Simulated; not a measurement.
GeS (Pnma): how ε∞ follows the gap

The empty bands of GeS (Pnma) are shifted up rigidly by Δ, and ε∞ along x is computed for each shift. x, y and z are the Cartesian axes of the input cell.

It takes space group Pnma (No. 62, orthorhombic). Conventional cell: a = 10.481 Å, b = 3.646 Å, c = 4.299 Å, α = 90.00°, β = 90.00°, γ = 90.00°. Ge on site c is surrounded by 3 S at 2.44 to 2.45 Å. S on site c is surrounded by 3 Ge at 2.44 to 2.45 Å.

Method: PBEsol, independent particles, k-mesh 2×6×6 with interpolation inside its cells, Gaussian parameter 0.1 eV.

Launch of the response step: `dft run input.yaml --threads 4 --pin off --max-ram 8192MiB --backend cpu --events-out ev --progress --plain --runs-dir out`. The series took 11.9 min in all, on 4 threads of Intel(R) Xeon(R) Processor @ 2.50GHz (Skylake/Cascade Lake), with other jobs on the host.

| Δ (eV) | ε∞ along x |
| --- | --- |
| 0.00 | 15.263 |
| 0.40 | 13.691 |
| 0.80 | 12.470 |
| 1.20 | ? |
| 1.60 | 10.675 |
| 2.00 | 9.990 |

With one effective transition at E₀ and fixed dipole strength, ε∞ − 1 = A/(E₀ + Δ), so 1/(ε∞ − 1) is linear in Δ.

Working, on the rows shown:

| x = Δ (eV) | y = 1/(ε∞ − 1) |
| --- | --- |
| 0 | 0.0701115 |
| 0.4 | 0.078796 |
| 0.8 | 0.087184 |
| 1.6 | 0.103359 |
| 2 | 0.111235 |

Means: x̄ = 0.96, ȳ = 0.090137. Σ(x − x̄)(y − ȳ) = 0.05645, Σ(x − x̄)² = 2.752. Slope = 0.05645 / 2.752 = 0.02051; intercept = ȳ − slope · x̄ = 0.070445. Turned back into ε∞ along x, the line misses the rows shown by at most 0.067.

Task: What does the fit predict for the withheld row, and how well does it do?

Result: At x = 1.2 the line gives y = 0.09506, that is 11.520. The run gave 11.487, so the interpolation is off by 0.033, 0.6 % of the range in the table.

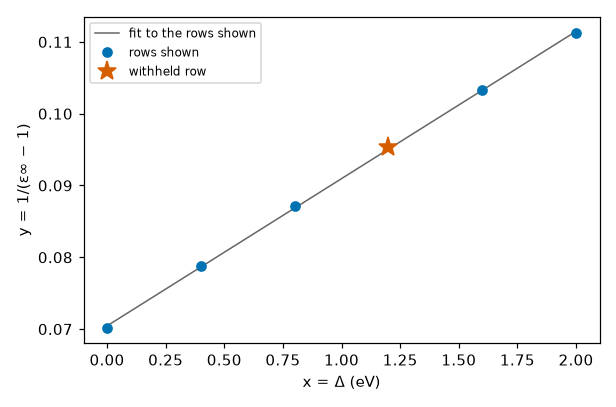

Refitted with all rows, the slope is 0.02053 and the intercept 0.070473. These give E₀ = intercept/slope = 3.4 eV, far above the least direct gap of 1.05 eV: most of the screening comes from transitions well over the edge. Over the first step ε∞ falls by 26 % per eV. Excitons are left out and so are local fields; PBEsol gaps are as a rule too small. Spin-orbit coupling is left out.
